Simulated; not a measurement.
**CsCaBr3: geometry relaxation**

The run: geometry relaxation of CsCaBr3 (Pm-3m, 5 atoms in the cell). Method and program: DFT, PBE, PAW with the program's default frozen-core files, scalar-relativistic, no spin polarisation.

The structure derives from a Materials Project entry. It belongs to a series of runs on one base structure; here: product relaxed, PAW files. Figures and captions count atoms from 1; the log counts them from 0 in places.

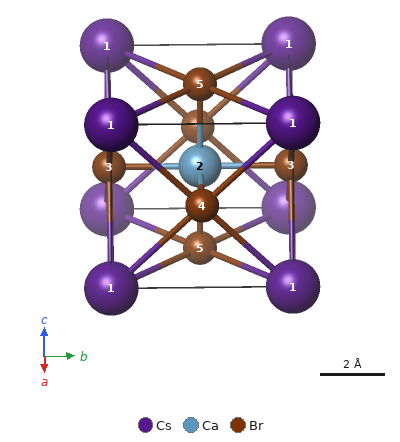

The input geometry (ball-and-stick view of the cell of the calculation, seen at an oblique angle; atoms are numbered from 1 in the order of the input).

## Input file
```yaml
crystal:
  lattice:
    - [5.70866573, 0.0, 0.0]
    - [0.0, 5.70866573, 0.0]
    - [0.0, 0.0, 5.70866573]
  atoms:
    - { symbol: Cs, position: [0.0, 0.0, 0.0] }
    - { symbol: Ca, position: [0.5, 0.5, 0.5] }
    - { symbol: Br, position: [0.5, 0.0, 0.5] }
    - { symbol: Br, position: [0.0, 0.5, 0.5] }
    - { symbol: Br, position: [0.5, 0.5, 0.0] }
kpoints:
  mp_grid: { grid: [4, 4, 4] }
scf:
  occupations: { method: fermi_dirac, width: 0.02 }
hamiltonian:
  xc: pbe
  pseudopotentials: { kind: paw }
output:
  forces: true
  stress: true
  eigenvalues: true
relax:
  f_tol: 0.005
  max_steps: 50
  cell: {}
```

Machine: 2 threads of AMD EPYC (Zen 5), 32 GiB of memory available, shared host.

Command:
```bash
dft run input.yaml --threads 2 --pin off --max-ram 5120MiB --backend cpu --events-out ev --progress --plain --runs-dir out
```

## Log
```
Engine: dft, x86_64-unknown-linux-gnu
Pseudopotentials: kind: paw
Pseudopotential: Cs, paw, valence charge 9, recommended cutoff 420 eV (normal), Cs.paw
Pseudopotential: Ca, paw, valence charge 10, recommended cutoff 420 eV (normal), Ca.paw
Pseudopotential: Br, paw, valence charge 7, recommended cutoff 420 eV (normal), Br.paw
Functional definition: PBE
  parameter kappa = 0.804
  parameter beta = 0.06672455060314922
  exchange = pbe_x(kappa = kappa, mu = beta*pi^2/3)
  correlation = pbe_c(beta = beta)
Crystal: 5 atoms, lattice volume = 186.039 Å³
Basis set: ecut = 420 eV, 3695 PW (Γ), exchange–correlation on 80×80×80 points (8 copies of the dense FFT grid, shifted against one another)
Bands: 25, of which v1, the nominal top of the filled ones, is band 20 counted from 1 (19 counted from 0)
Symmetry: 48 space group operations
Space group: Pm-3m (ITA 221), of the structure as read, at distance tolerance 5.7e-5 Å
k-points: 10 of 64
Non-local potential: Cs, projectors of the file, l = 0: 3, l = 1: 2, l = 2: 2, l = 3: 2
Non-local potential: Ca, projectors of the file, l = 0: 3, l = 1: 2, l = 2: 2
Non-local potential: Br, projectors of the file, l = 0: 2, l = 1: 2, l = 2: 2
PAW form: soft (Blöchl's): semilocal exchange-correlation on the pseudo side does not see the compensation charge
PAW one-centre angular grid: Cs, 194 points (default); XC on 64 Gauss nodes
PAW one-centre angular grid: Ca, 110 points (default); XC on 64 Gauss nodes
PAW one-centre angular grid: Br, 110 points (default); XC on 64 Gauss nodes
Initial density: superposition of atomic densities (neutral atoms: chi_scale 0, normalization atom), corrected by the library's trained network
Initial wavefunctions: pseudopotential atomic-orbital guess
Functional: x = pbe(κ = 0.804, μ = 0.2195149727645171), c = pbe(β = 0.06672455060314922)
SCF iter   1: F=—  HF=-15847.140807 eV  |F-HF|=—  |Δ(HF+E_count)|=         —  Δρ=4.70e-4  dr2=9.11e-4  ethr=1.77e-3  ⟨swp⟩=10.3  Hψ=1575  notcnv=0
preconditioner: auto → Resta (q_TF=auto, 2.112 Å⁻¹)  ε∞=3.1  [insulator: Δε(μ)=4.484 eV  Ē_g=10.377 eV  σ=0.020 eV  W_gap=1.00  n_scr=26 (ndim 8)  ℏωp=14.9 eV  f_vac=0.033  D(μ)=0.00/eV (n_scr^D=0)  ε∞_Penn≈3.1]
SCF iter   2: F=—  HF=-15847.142166 eV  |F-HF|=—  |Δ(HF+E_count)|=   1.36e-3  Δρ=2.76e-4  dr2=2.46e-4  ethr=2.28e-6  ⟨swp⟩=3.3  Hψ=745  notcnv=0  defer=9
SCF iter   3: F=—  HF=-15847.142146 eV  |F-HF|=—  |Δ(HF+E_count)|=   1.91e-5  Δρ=1.59e-4  dr2=7.76e-5  ethr=6.14e-7  ⟨swp⟩=2.5  Hψ=384  notcnv=0  defer=9
SCF iter   4: F=—  HF=-15847.142268 eV  |F-HF|=—  |Δ(HF+E_count)|=   1.21e-4  Δρ=2.82e-5  dr2=9.12e-7  ethr=1.94e-7  ⟨swp⟩=2.0  Hψ=388  notcnv=0  defer=9
SCF iter   5: F=—  HF=-15847.142272 eV  |F-HF|=—  |Δ(HF+E_count)|=   4.23e-6  Δρ=7.93e-6  dr2=2.18e-7  ethr=2.28e-9  ⟨swp⟩=2.0  Hψ=430  notcnv=0  defer=9
SCF iter   6: F=—  HF=-15847.142272 eV  |F-HF|=—  |Δ(HF+E_count)|=   3.78e-8  Δρ=5.25e-6  dr2=1.24e-7  ethr=2.50e-10  ⟨swp⟩=9.2  Hψ=1161  notcnv=0
SCF iter   7: F=-15847.142272 eV  HF=-15847.142272 eV  |F-HF|=1.69e-8  |Δ(HF+E_count)|=   3.74e-8  Δρ=1.97e-6  dr2=2.05e-8  ethr=2.50e-10  ⟨swp⟩=4.2  Hψ=831  notcnv=0
SCF 1 converged in 7 iterations: F = -15847.142272 eV  dr2 = 2.05e-8
  greatest PAW one-centre occupation: 0.995 electrons in one spin orbital (limit 2), on the Ca atom at site 1 (counted from 0), in its partial waves of l = 0
relax step   1: F+E_penalty+E_count = -15847.14227191 eV  Δ(F+E_penalty+E_count) = +0.000e0 eV  max|allowed force component| = 3.759e-29 eV/Å  Δτ_max = 0.0000 Å  P = +0.641 GPa  Ω = 186.039 Å³  (7 SCF iters, dr2 threshold 1.00e-7 eV, accepted)
Crystal: 5 atoms, lattice volume = 189.151 Å³
Basis set: ecut = 420 eV, 3743 PW (Γ), exchange–correlation on 80×80×80 points (8 copies of the dense FFT grid, shifted against one another)
Initial density: handed on by an earlier stage of this run
Initial wavefunctions: those handed on with the density
iter 1 solved again at ethr=4.10e-6 eV; its pass at ethr=3.10e-3 eV (dr2=1.64e-3 eV) is discarded
SCF iter   1: F=—  HF=-15847.151741 eV  |F-HF|=—  |Δ(HF+E_count)|=         —  Δρ=5.61e-4  dr2=1.78e-3  ethr=4.10e-6  ⟨swp⟩=3.1  Hψ=1560  notcnv=0
preconditioner: auto → Resta (q_TF=auto, 2.106 Å⁻¹)  ε∞=3.0  [insulator: Δε(μ)=4.449 eV  Ē_g=10.353 eV  σ=0.020 eV  W_gap=1.00  n_scr=26 (ndim 8)  ℏωp=14.8 eV  f_vac=0.037  D(μ)=0.00/eV (n_scr^D=0)  ε∞_Penn≈3.0]
SCF iter   2: F=—  HF=-15847.151122 eV  |F-HF|=—  |Δ(HF+E_count)|=   6.19e-4  Δρ=2.68e-4  dr2=3.80e-4  ethr=4.10e-6  ⟨swp⟩=2.3  Hψ=390  notcnv=0
SCF iter   3: F=—  HF=-15847.151065 eV  |F-HF|=—  |Δ(HF+E_count)|=   5.69e-5  Δρ=7.66e-5  dr2=2.08e-5  ethr=9.51e-7  ⟨swp⟩=2.1  Hψ=453  notcnv=0
SCF iter   4: F=—  HF=-15847.151065 eV  |F-HF|=—  |Δ(HF+E_count)|=   4.22e-8  Δρ=1.49e-5  dr2=5.40e-7  ethr=5.20e-8  ⟨swp⟩=2.4  Hψ=423  notcnv=0
SCF iter   5: F=-15847.151066 eV  HF=-15847.151066 eV  |F-HF|=4.11e-8  |Δ(HF+E_count)|=   8.79e-7  Δρ=2.58e-6  dr2=1.49e-8  ethr=1.25e-9  ⟨swp⟩=7.5  Hψ=1158  notcnv=0
SCF 2 converged in 5 iterations: F = -15847.151066 eV  dr2 = 1.49e-8
relax step   2: F+E_penalty+E_count = -15847.15106575 eV  Δ(F+E_penalty+E_count) = -8.794e-3 eV  max|allowed force component| = 2.906e-30 eV/Å  Δτ_max = 0.0000 Å  P = +0.283 GPa  Ω = 189.151 Å³  energy of the carried Pulay correction = -1.228e-4 eV  (5 SCF iters, dr2 threshold 5.00e-7 eV, accepted)
Crystal: 5 atoms, lattice volume = 191.685 Å³
iter 1 solved again at ethr=2.90e-6 eV; its pass at ethr=3.10e-3 eV (dr2=1.16e-3 eV) is discarded
SCF iter   1: F=—  HF=-15847.153683 eV  |F-HF|=—  |Δ(HF+E_count)|=         —  Δρ=4.44e-4  dr2=1.13e-3  ethr=2.90e-6  ⟨swp⟩=2.3  Hψ=1450  notcnv=0
preconditioner: auto → Resta (q_TF=auto, 2.101 Å⁻¹)  ε∞=3.0  [insulator: Δε(μ)=4.408 eV  Ē_g=10.301 eV  σ=0.020 eV  W_gap=1.00  n_scr=26 (ndim 8)  ℏωp=14.7 eV  f_vac=0.037  D(μ)=0.00/eV (n_scr^D=0)  ε∞_Penn≈3.0]
SCF iter   2: F=—  HF=-15847.153289 eV  |F-HF|=—  |Δ(HF+E_count)|=   3.94e-4  Δρ=2.11e-4  dr2=2.39e-4  ethr=2.83e-6  ⟨swp⟩=2.1  Hψ=388  notcnv=0
SCF iter   3: F=—  HF=-15847.153195 eV  |F-HF|=—  |Δ(HF+E_count)|=   9.36e-5  Δρ=6.00e-5  dr2=1.41e-5  ethr=5.99e-7  ⟨swp⟩=2.7  Hψ=429  notcnv=0
SCF iter   4: F=—  HF=-15847.153293 eV  |F-HF|=—  |Δ(HF+E_count)|=   9.76e-5  Δρ=1.35e-5  dr2=3.70e-7  ethr=3.53e-8  ⟨swp⟩=2.0  Hψ=439  notcnv=0
SCF iter   5: F=-15847.153294 eV  HF=-15847.153294 eV  |F-HF|=2.17e-8  |Δ(HF+E_count)|=   6.21e-7  Δρ=2.22e-6  dr2=9.70e-9  ethr=5.00e-10  ⟨swp⟩=7.4  Hψ=1185  notcnv=0
SCF 3 converged in 5 iterations: F = -15847.153294 eV  dr2 = 9.70e-9
relax step   3: F+E_penalty+E_count = -15847.15329360 eV  Δ(F+E_penalty+E_count) = -2.228e-3 eV  max|allowed force component| = 3.169e-30 eV/Å  Δτ_max = 0.0000 Å  P = +0.015 GPa  Ω = 191.685 Å³  energy of the carried Pulay correction = -2.214e-4 eV  (5 SCF iters, dr2 threshold 2.00e-7 eV, accepted)
Initial wavefunctions: pseudopotential atomic-orbital guess (no wavefunctions were taken with the density)
iter 1 solved again at ethr=1.79e-6 eV; its pass at ethr=3.10e-3 eV (dr2=7.17e-4 eV) is discarded
SCF iter   1: F=—  HF=-15847.153409 eV  |F-HF|=—  |Δ(HF+E_count)|=         —  Δρ=1.88e-5  dr2=1.30e-7  ethr=1.79e-6  ⟨swp⟩=3.1  Hψ=2288  notcnv=0
eigensolver tolerance schedule: the retry pair's looser diagonalisation over-reported the residual by 5532.21 of it (diagonalisation noise at an unbounded share of the residual, at the tolerance the schedule requests for it); recorded, not acted on — ethr = c·dr2/N_el stays at c = 1.0e-1
preconditioner: auto → Resta (q_TF=auto, 2.101 Å⁻¹)  ε∞=3.0  [insulator: Δε(μ)=4.394 eV  Ē_g=10.269 eV  σ=0.020 eV  W_gap=1.00  n_scr=26 (ndim 8)  ℏωp=14.7 eV  f_vac=0.037  D(μ)=0.00/eV (n_scr^D=0)  ε∞_Penn≈3.0]
SCF iter   2: F=—  HF=-15847.153507 eV  |F-HF|=—  |Δ(HF+E_count)|=   9.80e-5  Δρ=9.23e-6  dr2=2.47e-8  ethr=3.24e-10  ⟨swp⟩=3.8  Hψ=665  notcnv=0
SCF iter   3: F=—  HF=-15847.153507 eV  |F-HF|=—  |Δ(HF+E_count)|=   4.04e-7  Δρ=3.79e-6  dr2=4.78e-9  ethr=6.18e-11  ⟨swp⟩=2.6  Hψ=433  notcnv=0
SCF iter   4: F=—  HF=-15847.153507 eV  |F-HF|=—  |Δ(HF+E_count)|=   7.96e-8  Δρ=1.93e-7  dr2=1.61e-10  ethr=1.19e-11  ⟨swp⟩=2.0  Hψ=450  notcnv=0
SCF iter   5: F=-15847.153507 eV  HF=-15847.153507 eV  |F-HF|=2.55e-11  |Δ(HF+E_count)|=  4.87e-10  Δρ=6.50e-8  dr2=1.36e-11  ethr=1.00e-12  ⟨swp⟩=6.0  Hψ=1022  notcnv=0
SCF 4 converged in 5 iterations: F = -15847.153507 eV  dr2 = 1.36e-11
relax step   4: F+E_penalty+E_count = -15847.15350740 eV  Δ(F+E_penalty+E_count) = -2.138e-4 eV  max|allowed force component| = 1.312e-29 eV/Å  Δτ_max = 0.0000 Å  P = +0.013 GPa  Ω = 191.685 Å³  stress off target by 1.34e-2 GPa  SCF on the basis re-selected at this cell (its energy is not comparable with the rows above)  (5 SCF iters)
```

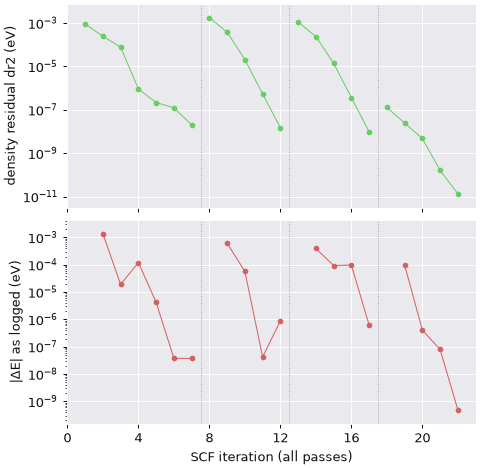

Convergence of the self-consistent field: density residual dr2 and size of the energy change against the SCF iteration. The dotted lines part the SCF passes of the relaxation: geometry steps, rejected trials and re-solves on a re-selected basis. The passes take 7, 5, 5 and 5 iterations.

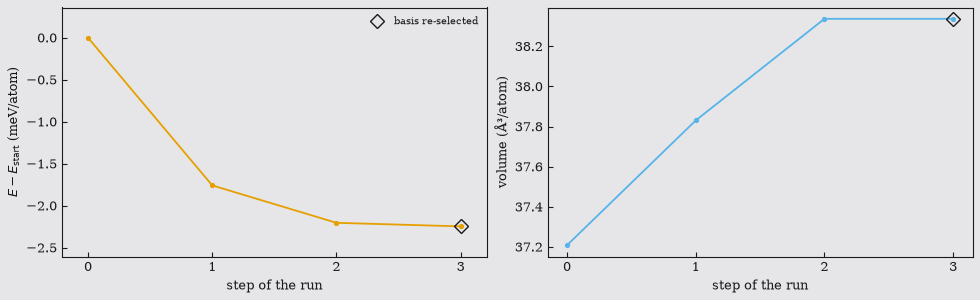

Progress of the relaxation, step by step (the first geometry is step 0 here and step 1 in the log).

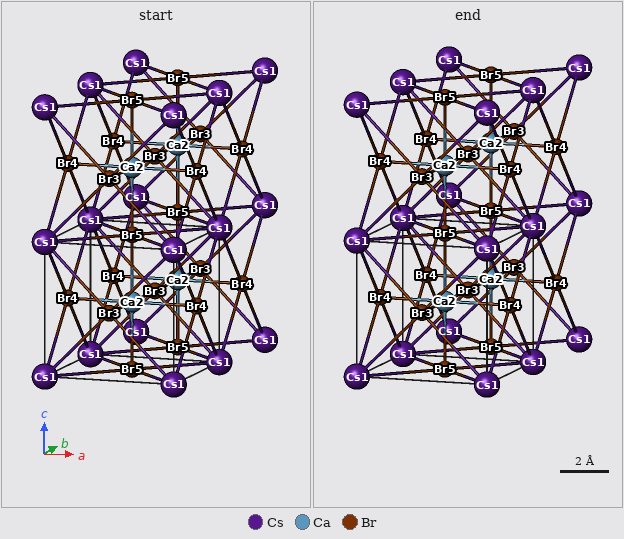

Before (left) and after (right) the relaxation, at one scale (ball-and-stick view of the cell of the calculation, repeated 1 × 2 × 2, seen slightly off an axis). The atoms keep their places relative to the cell (all moves are under 0.005 Å). The drawn cell changes as follows: a = b = c 5.709 → 5.766 Å (+1.0 %); the volume changes by +3.0 %. Among the contacts that change: Cs1–Br3 4.037 → 4.077 Å, Ca2–Br3 2.854 → 2.883 Å. The space group stays Pm-3m (No. 221). Over 2 geometry steps the energy falls by 2.2 meV per atom. All forces vanish by symmetry, so only the cell relaxes. The pressure goes from 0.64 to 0.01 GPa. A last SCF at the same geometry on a re-selected plane-wave basis shifts the energy by next to nothing (0.0 meV per atom). (Atoms are counted from 1 in the order of the input.)

```
basis re-selected at this cell: Δ(F+E_penalty+E_count) = -2.138e-4 eV, ΔP = -0.001 GPa vs the last step (what re-selecting the basis moved, of the pressure what is left beyond the Pulay correction that the steps carried, after the strain that the cell walked since its last selection, with what the two solves' SCF thresholds leave and, on support functions, any second-order correction that the steps lacked; it is no measure of the basis error at this ecutwfc). This SCF's stress stands 1.34e-2 GPa from its target on what of the cell is left free (relax.cell.stress_tol is 5.00e-2 GPa) and its largest allowed force component is 1.31e-29 eV/Å (relax.f_tol is 5.00e-3 eV/Å): within both
SCF converged after 5 iterations
Free energy (F): -15847.153507 eV
Harris-Foulkes:  -15847.153507 eV  (|F-HF|=2.55e-11)
Internal energy: -15847.153507 eV  (E = F + TS)
E sigma→0 (E₀):  -15847.153507 eV
Fermi energy:    4.216584 eV
--- Per-component energies (eV) ---
  E_band       = -293.027469
  E_kinetic    = 821.292429
  E_local      = -1950.978116  (includes V_loc(G=0)·N_el)
  E_nonlocal   = 304.227242
  E_hartree    = 631.446408
  E_xc         = -1107.000660
  E_vxc        = -610.682349  (∫ρ·V_xc dr)
  E_paw        = -12664.684634  (= ΣΔE_a)
  E_vpaw       = -119.779547  (= ΣTr[D̂ρ^β])
  E_aug_tail   = -0.000008  (compensation charges beyond the density's cutoff)
  E_ewald      = -1881.456168
  E_smearing   = -0.000000  (= −TS)
  E_closure    = -0.000000  (closes the sum)
  Σ components = -15847.153507   (vs F -15847.153507, Δ=0.00e0)
--- Forces (eV/Å), atoms counted from 1 ---
  atom   1  Cs    -0.00000000     0.00000000    -0.00000000
  atom   2  Ca     0.00000000     0.00000000     0.00000000
  atom   3  Br     0.00000000    -0.00000000    -0.00000000
  atom   4  Br    -0.00000000     0.00000000    -0.00000000
  atom   5  Br     0.00000000     0.00000000    -0.00000000
  max |Σ_I F_I| component: 1.85e-29 eV/Å
--- Stress (GPa, compression-positive) ---
        0.013420       0.000000      -0.000000
        0.000000       0.013420      -0.000000
       -0.000000      -0.000000       0.013420
  P = ⅓ Tr σ = 0.0134 GPa (0.134 kbar)
--- Band table (eV; the first three rows and the last of 10) ---
  k-point 0: bands = ["-37.1400", "-18.1626", "-18.1626", "-18.1626", "-17.7341", "-10.9598", "-10.6626", "-10.6626", "-4.5445", "-4.5445", "-4.5445", "0.3123", "0.3123", "0.3123", "1.4654", "1.4654", "1.4654", "1.7481", "1.7481", "1.7481", "6.3918", "6.7294", "6.7294", "6.7294", "7.7030"]
  k-point 1: bands = ["-37.1399", "-18.1700", "-18.1625", "-18.1625", "-17.7332", "-10.9162", "-10.6669", "-10.6613", "-4.5374", "-4.5374", "-4.5362", "0.2130", "0.3680", "0.3680", "1.2974", "1.3482", "1.3482", "1.3876", "1.6590", "1.6590", "6.8089", "7.0449", "7.1976", "7.1976", "7.8995"]
  k-point 2: bands = ["-37.1399", "-18.1773", "-18.1625", "-18.1625", "-17.7324", "-10.8718", "-10.6715", "-10.6601", "-4.5303", "-4.5303", "-4.5279", "0.1235", "0.4405", "0.4405", "0.9190", "1.2010", "1.2010", "1.3140", "1.5936", "1.5936", "6.8992", "7.6612", "7.7761", "7.7761", "7.9093"]
  k-point 9: bands = ["-37.1398", "-18.1767", "-18.1767", "-18.1767", "-17.7303", "-10.6680", "-10.6680", "-10.6680", "-4.5928", "-4.5928", "-4.5928", "-0.7750", "0.5611", "0.5611", "0.5611", "0.6655", "0.6655", "1.9981", "1.9981", "1.9981", "7.9508", "7.9508", "7.9508", "8.2306", "8.4022"]
--- Relaxed structure (3 steps of the walk, 3 accepted, 1 SCFs on fresh bases) ---
  F+E_penalty+E_count = -15847.15350740 eV   max|allowed force component| = 1.312e-29 eV/Å   (the final SCF, on the basis selected at the relaxed cell)
  cell:  # Å, volume = 191.6848 Å³
    - [5.765839944084312, 3.530871564709932e-34, 2.5679065925163143e-34]
    - [3.530871564709932e-34, 5.765839944084312, -3.209883240645393e-35]
    - [1.2839532962581572e-34, -3.209883240645393e-35, 5.765839944084312]
  atoms:
    - { symbol: Cs, position: [-1.9328463360109704e-36, -1.3178497745789108e-37, 2.899269503887585e-37] }
    - { symbol: Ca, position: [0.5, 0.5, 0.5] }
    - { symbol: Br, position: [0.5, -3.514266065684429e-37, 0.5] }
    - { symbol: Br, position: [2.635699549464398e-36, 0.5, 0.5] }
    - { symbol: Br, position: [0.5, 0.5, 7.028532128683578e-38] }
```

## Trajectory as extended XYZ (Å, eV, eV/Å), 4 frames, from step=1 to step=4
```
5
Lattice="5.7087 0.0000 0.0000 0.0000 5.7087 0.0000 0.0000 0.0000 5.7087" Properties=species:S:1:pos:R:3:forces:R:3 step=1 energy=-15847.14227 pressure_GPa=0.64
Cs    0.0000    0.0000    0.0000    0.0000   0.0000   0.0000
Ca    2.8543    2.8543    2.8543    0.0000   0.0000   0.0000
Br    2.8543    0.0000    2.8543    0.0000   0.0000   0.0000
Br    0.0000    2.8543    2.8543    0.0000   0.0000   0.0000
Br    2.8543    2.8543    0.0000    0.0000   0.0000   0.0000
5
Lattice="5.7403 0.0000 0.0000 0.0000 5.7403 0.0000 0.0000 0.0000 5.7403" Properties=species:S:1:pos:R:3:forces:R:3 step=2 energy=-15847.15107 pressure_GPa=0.28
Cs    0.0000    0.0000    0.0000    0.0000   0.0000   0.0000
Ca    2.8702    2.8702    2.8702    0.0000   0.0000   0.0000
Br    2.8702    0.0000    2.8702    0.0000   0.0000   0.0000
Br    0.0000    2.8702    2.8702    0.0000   0.0000   0.0000
Br    2.8702    2.8702    0.0000    0.0000   0.0000   0.0000
5
Lattice="5.7658 0.0000 0.0000 0.0000 5.7658 0.0000 0.0000 0.0000 5.7658" Properties=species:S:1:pos:R:3:forces:R:3 step=3 energy=-15847.15329 pressure_GPa=0.01
Cs    0.0000    0.0000    0.0000    0.0000   0.0000   0.0000
Ca    2.8829    2.8829    2.8829    0.0000   0.0000   0.0000
Br    2.8829    0.0000    2.8829    0.0000   0.0000   0.0000
Br    0.0000    2.8829    2.8829    0.0000   0.0000   0.0000
Br    2.8829    2.8829    0.0000    0.0000   0.0000   0.0000
5
Lattice="5.7658 0.0000 0.0000 0.0000 5.7658 0.0000 0.0000 0.0000 5.7658" Properties=species:S:1:pos:R:3:forces:R:3 step=4 energy=-15847.15351 pressure_GPa=0.01
Cs    0.0000    0.0000    0.0000    0.0000   0.0000   0.0000
Ca    2.8829    2.8829    2.8829    0.0000   0.0000   0.0000
Br    2.8829    0.0000    2.8829    0.0000   0.0000   0.0000
Br    0.0000    2.8829    2.8829    0.0000   0.0000   0.0000
Br    2.8829    2.8829    0.0000    0.0000   0.0000   0.0000
```

## Results in brief

- outcome: converged
- space group (tolerance 0.01 Å): Pm-3m (221)
- electrons treated: 40
- free energy: −15847.1535 eV
- Fermi energy: 4.217 eV
- gap on the k-point mesh: 4.39 eV
- pressure: 0.01 GPa
- final volume: 191.68 Å³
- largest force (length of the vector) at the end: under 0.001 eV/Å
- final cell: a = 5.766 Å, b = 5.766 Å, c = 5.766 Å, α = 90.00°, β = 90.00°, γ = 90.00°
- wall time: 3 s (CPU time 5.6 s)
- peak memory: 0.51 GiB
